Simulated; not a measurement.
# Refractive index and extinction of CdS

Greenockite (CdS) in the hexagonal space group P6₃mc, with a = 4.124 Å and c = 6.712 Å. The run used PBEsol, for independent particles, on a mesh of 9 × 9 × 5 k-points with the bands interpolated in between, with Gaussian lines of 0.17 eV full width. The curves follow from the dielectric function for the field across the optic axis.

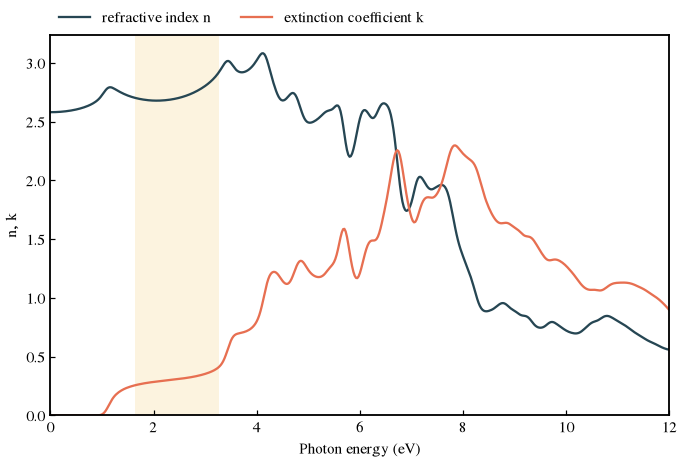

Visible light is shaded.

The attraction between electron and hole is left out; it would move strength to lower energies. Local fields are left out too. Since PBEsol tends to underestimate gaps, a measured spectrum probably starts at higher energy, and what the run absorbs below the true gap is an error of the functional.

Unless a measurement is named, the values are calculated.

The run (SCF, optical response and bands, PBEsol, CdS, 4 atoms, k-mesh 6×6×4, cutoff 420 eV, dense mesh 9×9×5) took 83 s on 4 threads of AMD EPYC (Zen 3), shared host.
